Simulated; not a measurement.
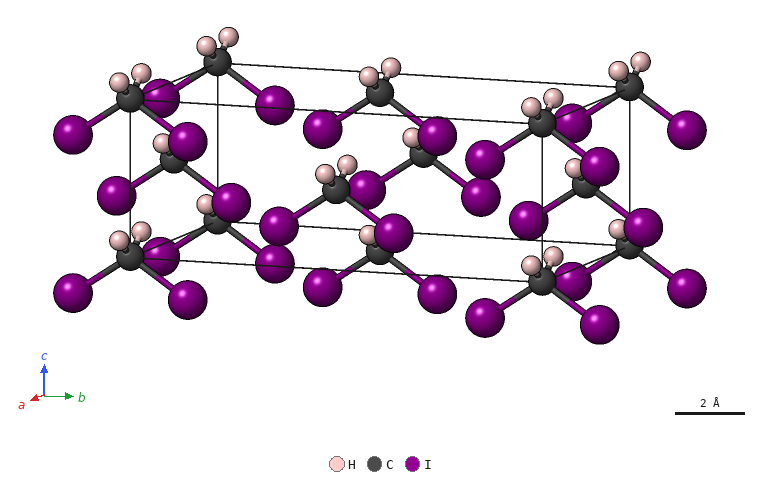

The structure as given in the input (ball-and-stick view of the cell 4 times as large as that of the calculation, set on its symmetry axes, seen slightly off an axis). Near neighbours in the crystal (not all of them lie inside the picture): H has 1 C at 1.09 Å; C has 2 H at 1.09 Å and 2 I at 2.15 Å; I has 1 C at 2.15 Å.

## Run report: CH2I2, field-gradient calculation

System: CH2I2 (Fmm2, 5 atoms in the cell).
Method: DFT, PBE, plane waves, PAW, no spin polarisation.

The program's output
```
Warning: basis.ecutwfc = 400.00737781602356 eV is below the records' recommended 420 eV, and the density's cutoff is lower with it unless basis.ecutrho_ratio is high enough to keep the records' density cutoff: compare with a run at a higher cutoff
I: output.efg is read without spin–orbit coupling, which moves field gradients at and beside such atoms by some per cent and up to a factor of two; PAW files take it under magnetization.noncollinear and magnetization.spin_orbit
Engine: dft, aarch64-unknown-linux-gnu
Pseudopotentials: kind: paw
Pseudopotential: H, paw, valence charge 1, recommended cutoff 420 eV (normal), H.paw
Pseudopotential: C, paw, valence charge 4, recommended cutoff 420 eV (normal), C.paw
Pseudopotential: I, paw, valence charge 17, recommended cutoff 420 eV (normal), I.paw
Functional definition: PBE
  parameter kappa = 0.804
  parameter beta = 0.06672455060314922
  exchange = pbe_x(kappa = kappa, mu = beta*pi^2/3)
  correlation = pbe_c(beta = beta)
Crystal: 5 atoms, lattice volume = 108.799 Å³
Basis set: ecut = 400.00737781602356 eV, 1957 PW (Γ), exchange–correlation on 90×60×100 points (8 copies of the dense FFT grid, shifted against one another)
Bands: 25, of which v1, the nominal top of the filled ones, is band 20 counted from 1 (19 counted from 0)
Symmetry: 4 space group operations
Space group: Fmm2 (ITA 42), of the structure as read, at distance tolerance 4.8e-5 Å
k-points: 95 of 512 (time reversal used)
Non-local potential: H, projectors of the file, l = 0: 2, l = 1: 1
Non-local potential: C, projectors of the file, l = 0: 2, l = 1: 2, l = 2: 1
Non-local potential: I, projectors of the file, l = 0: 2, l = 1: 2, l = 2: 2, l = 3: 2
PAW form: soft (Blöchl's): semilocal exchange-correlation on the pseudo side does not see the compensation charge
PAW one-centre angular grid: H, 110 points (default); XC on 64 Gauss nodes
PAW one-centre angular grid: C, 110 points (default); XC on 64 Gauss nodes
PAW one-centre angular grid: I, 590 points (default); XC on 64 Gauss nodes
Initial density: superposition of atomic densities (neutral atoms: chi_scale 0, normalization atom), corrected by the library's trained network
Initial wavefunctions: pseudopotential atomic-orbital guess
Functional: x = pbe(κ = 0.804, μ = 0.2195149727645171), c = pbe(β = 0.06672455060314922)
SCF iter   1: F=—  HF=-15308.024421 eV  |F-HF|=—  |Δ(HF+E_count)|=         —  Δρ=1.31e-3  dr2=1.44e-3  ethr=1.77e-3  ⟨swp⟩=7.5  Hψ=12577  notcnv=0
preconditioner: auto → Resta (q_TF=auto, 2.309 Å⁻¹)  ε∞=3.1  [insulator: Δε(μ)=2.620 eV  Ē_g=10.963 eV  σ=0.050 eV  W_gap=1.00  n_scr=26 (ndim 8)  ℏωp=15.9 eV  f_vac=0.051  D(μ)=0.00/eV (n_scr^D=0)  ε∞_Penn≈3.1]
SCF iter   2: F=—  HF=-15308.025350 eV  |F-HF|=—  |Δ(HF+E_count)|=   9.29e-4  Δρ=7.53e-4  dr2=6.34e-4  ethr=3.61e-6  ⟨swp⟩=2.0  Hψ=5048  notcnv=0  defer=3
SCF iter   3: F=—  HF=-15308.025683 eV  |F-HF|=—  |Δ(HF+E_count)|=   3.33e-4  Δρ=3.56e-4  dr2=1.18e-4  ethr=1.59e-6  ⟨swp⟩=2.5  Hψ=3670  notcnv=0  defer=3
SCF iter   4: F=—  HF=-15308.025761 eV  |F-HF|=—  |Δ(HF+E_count)|=   7.82e-5  Δρ=9.66e-5  dr2=1.12e-5  ethr=2.95e-7  ⟨swp⟩=2.2  Hψ=3260  notcnv=0  defer=3
SCF iter   5: F=—  HF=-15308.025766 eV  |F-HF|=—  |Δ(HF+E_count)|=   4.46e-6  Δρ=4.68e-5  dr2=3.59e-6  ethr=2.80e-8  ⟨swp⟩=2.2  Hψ=3427  notcnv=0  defer=3
SCF iter   6: F=—  HF=-15308.025767 eV  |F-HF|=—  |Δ(HF+E_count)|=   9.87e-7  Δρ=8.07e-6  dr2=1.04e-7  ethr=8.97e-9  ⟨swp⟩=2.7  Hψ=3861  notcnv=0  defer=3
SCF iter   7: F=-15308.025767 eV  HF=-15308.025767 eV  |F-HF|=2.02e-8  |Δ(HF+E_count)|=   1.14e-7  Δρ=3.41e-6  dr2=2.37e-8  ethr=2.50e-10  ⟨swp⟩=10.6  Hψ=10515  notcnv=0
SCF 1 converged in 7 iterations: F = -15308.025767 eV  dr2 = 2.37e-8
  greatest PAW one-centre occupation: 0.999 electrons in one spin orbital (limit 2), on the I atom at site 4 (counted from 0), in its partial waves of l = 2
SCF converged after 7 iterations
Free energy (F): -15308.025767 eV
Harris-Foulkes:  -15308.025767 eV  (|F-HF|=2.02e-8)
Internal energy: -15308.025767 eV  (E = F + TS)
E sigma→0 (E₀):  -15308.025767 eV
Fermi energy:    5.068456 eV
--- Per-component energies (eV) ---
  E_band       = -838.353738
  E_kinetic    = 492.914641
  E_local      = -4431.285486  (includes V_loc(G=0)·N_el)
  E_nonlocal   = -151.816742
  E_hartree    = 2214.484312
  E_xc         = -320.805663
  E_vxc        = -337.985024  (∫ρ·V_xc dr)
  E_paw        = -9731.704502  (= ΣΔE_a)
  E_vpaw       = -839.151792  (= ΣTr[D̂ρ^β])
  E_aug_tail   = -0.002976  (compensation charges beyond the density's cutoff)
  E_ewald      = -3379.809351
  E_smearing   = -0.000000  (= −TS)
  E_closure    = 0.000000  (closes the sum)
  Σ components = -15308.025767   (vs F -15308.025767, Δ=0.00e0)
--- Forces (eV/Å), atoms counted from 1 ---
  atom   1  H      0.00618378     0.00000000    -0.01150989
  atom   2  H     -0.00618378     0.00000000    -0.01150989
  atom   3  C      0.00000000     0.00000000     0.02369698
  atom   4  I      0.00000000    -0.00044431    -0.00030854
  atom   5  I      0.00000000     0.00044431    -0.00030854
  max |Σ_I F_I| component: 6.01e-5 eV/Å
--- Stress (GPa, compression-positive) ---
        1.421528       0.000000       0.000000
        0.000000       0.836816       0.000000
        0.000000       0.000000       1.291882
  P = ⅓ Tr σ = 1.1834 GPa (11.834 kbar)
--- PAW observables at the nuclei: V_zz in 10²¹ V/m², potentials from the cell's mean, atoms counted from 1 ---
  atom   1  H  V_zz =    +2.771072   η = 0.0146   by run symmetry: allowed   C_q = +0.1915 MHz
            electrostatic potential = -39.730876 V   contact ρ = 3.226890 e/Å³
  atom   2  H  V_zz =    +2.771072   η = 0.0146   by run symmetry: allowed   C_q = +0.1915 MHz
            electrostatic potential = -39.730876 V   contact ρ = 3.226890 e/Å³
  atom   3  C  V_zz =    -3.266530   η = 0.9361   by run symmetry: allowed
            electrostatic potential = -410.800694 V   contact ρ = 867.696914 e/Å³
  atom   4  I  V_zz =  +113.912037   η = 0.1302   by run symmetry: allowed   C_q = -1895.6199 MHz
            electrostatic potential = -8885.049868 V   contact ρ = 1603945.458626 e/Å³
  atom   5  I  V_zz =  +113.912037   η = 0.1302   by run symmetry: allowed   C_q = -1895.6199 MHz
            electrostatic potential = -8885.049868 V   contact ρ = 1603945.458626 e/Å³
--- Band table (eV; the first three rows and the last of 95) ---
  k-point 0: bands = ["-40.5937", "-40.5925", "-40.5107", "-40.5093", "-40.4838", "-40.4829", "-40.2156", "-40.2155", "-40.2155", "-40.2149", "-10.2500", "-7.9251", "-6.2578", "-1.4558", "-0.7172", "0.5302", "2.7333", "3.4705", "3.5730", "3.7294", "6.5917", "8.4522", "9.0002", "9.8109", "11.0882"]
  k-point 1: bands = ["-40.5939", "-40.5923", "-40.5108", "-40.5092", "-40.4838", "-40.4829", "-40.2156", "-40.2155", "-40.2155", "-40.2149", "-10.2051", "-7.9327", "-6.2465", "-1.5219", "-0.7617", "0.4232", "2.8221", "3.3700", "3.4262", "3.6445", "6.5199", "8.3439", "9.2708", "10.2262", "10.9057"]
  k-point 2: bands = ["-40.5942", "-40.5920", "-40.5110", "-40.5090", "-40.4838", "-40.4830", "-40.2156", "-40.2154", "-40.2154", "-40.2149", "-10.0909", "-7.9483", "-6.2386", "-1.6865", "-0.7842", "0.1895", "2.7644", "3.0461", "3.1907", "3.5491", "6.6292", "8.2124", "9.5931", "10.6518", "10.8034"]
  k-point 94: bands = ["-40.5953", "-40.5908", "-40.5118", "-40.5082", "-40.4835", "-40.4831", "-40.2154", "-40.2153", "-40.2151", "-40.2150", "-9.8276", "-8.0832", "-5.8815", "-2.4024", "-0.1442", "0.0355", "1.4785", "2.0913", "3.0825", "3.1207", "6.6441", "7.6490", "10.6295", "11.2678", "11.9102"]
--- Löwdin populations: 5 sites ---
  site symbol       q [e]
     0      H      0.7858
     1      H      0.7858
     2      C      4.5217
     3      I     16.8761
     4      I     16.8761
  spilling = 0.003862 (of n_electrons = 40.000000)
```

File populations.tsv
```
# site	symbol	l	j	q
# orbitals = lowdin
# n_electrons = 40.000000
# spilling = 0.003862
0	H	0_1S	-	0.785820
1	H	0_1S	-	0.785820
2	C	0_2S	-	1.186636
2	C	1_2P	-	3.335049
3	I	0_5S	-	1.925445
3	I	1_5P	-	4.951922
3	I	2_4D	-	9.998722
4	I	0_5S	-	1.925445
4	I	1_5P	-	4.951922
4	I	2_4D	-	9.998722
```

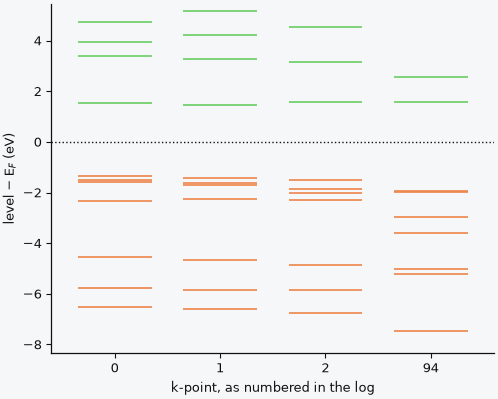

Kohn–Sham levels near the Fermi level (dotted) at the few k-points that the log prints; levels within 0.02 eV of each other stand side by side. Among these points the highest filled and lowest empty levels are 2.79 eV apart; the gap on the full mesh, 2.63 eV, has an edge at a point that isn't printed.

The run was set up as follows.

Input file
```yaml
crystal:
  lattice:
    - [0.0, 6.456, 2.3465]
    - [3.59095, 0.0, 2.3465]
    - [3.59095, 6.456, 0.0]
  atoms:
    - { symbol: H, position: [0.7383592508, 0.9910423787, 0.2616407492] }
    - { symbol: H, position: [0.9910423787, 0.7383592508, 0.0089576213] }
    - { symbol: C, position: [0.9939745532, 0.9939745532, 0.0060254468] }
    - { symbol: I, position: [0.3854850397, 0.1071587776, 0.8928412224] }
    - { symbol: I, position: [0.1071587776, 0.3854850397, 0.6145149603] }
kpoints:
  mp_grid: { grid: [8, 8, 8] }
scf:
  occupations: { method: fermi_dirac, width: 0.05 }
hamiltonian:
  xc: pbe
  pseudopotentials: { kind: paw }
output:
  forces: true
  stress: true
  populations: true
  efg:
    quadrupole_moments_barn: { H: 0.00285783, I: -0.68822 }
    contact_densities: true
basis:
  ecutwfc: "29.4 Ry"
```

Command:
```bash
dft run input.yaml --threads 1 --pin off --max-ram 3072MiB --backend cpu --events-out ev --progress --plain --runs-dir out
```

Summary

- outcome: converged
- space group (tolerance 0.01 Å): Fmm2 (42)
- electrons treated: 40
- free energy: −15308.0258 eV
- Fermi energy: 5.068 eV
- gap on the k-point mesh: 2.63 eV
- pressure: 1.18 GPa
- field gradient V_zz (10²¹ V/m²): H 2.77, H 2.77, C −3.27, I 113.91, I 113.91
- largest force (length of the vector): 0.024 eV/Å
- hardware: 1 thread of Arm Neoverse V2, 112 GiB of memory available, shared host
- wall time: 30 s
- peak memory: 0.49 GiB

Settings chosen away from the usual ones: magnetization = null, basis.ecutwfc = "29.4 Ry". The source structure is a doubtful database entry. The program warns: the cutoff is below the recommended one; the field gradients leave out spin–orbit coupling.
